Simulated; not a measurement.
# Atomic motion in the optical modes of Ir₂P

Ir₂P, cubic, space group Fm3̄m (No. 225), a = 5.533 Å. Drawn are two of the zone-centre modes. The arrows give direction and relative size of each atom's displacement. Modes computed with PBEsol from force constants that density-functional perturbation theory gave on 3 × 3 × 3 wavevectors (a plane-wave cutoff of 420 eV and 12 × 12 × 12 k-points), at the computed lattice constants.

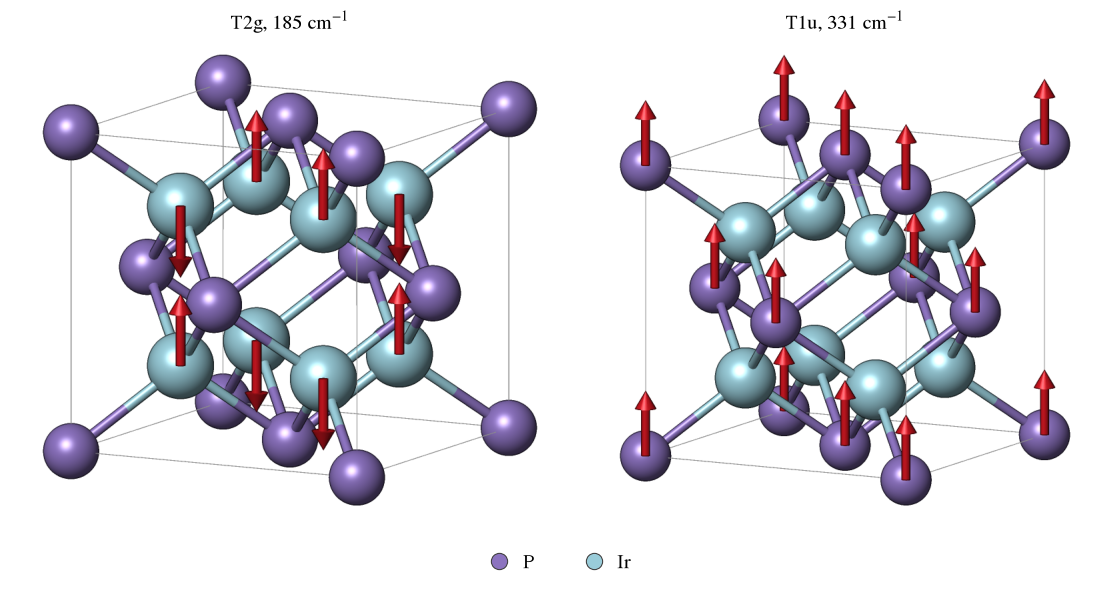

- The T2g mode at 185 cm⁻¹ is threefold, so the motion can also point elsewhere; in it the P atom stays at rest and the Ir atoms move.
- The T1u mode at 331 cm⁻¹ is threefold, so the motion can also point elsewhere; in it P has 93 % of the kinetic energy.

The run (DFPT phonons, PBEsol, PIr2, 3 atoms, k-mesh 12×12×12, cutoff 420 eV, q-mesh 3×3×3) took 5.5 min on 2 threads of Intel Xeon Platinum 8259CL at 2.50GHz (Skylake/Cascade Lake), shared host.
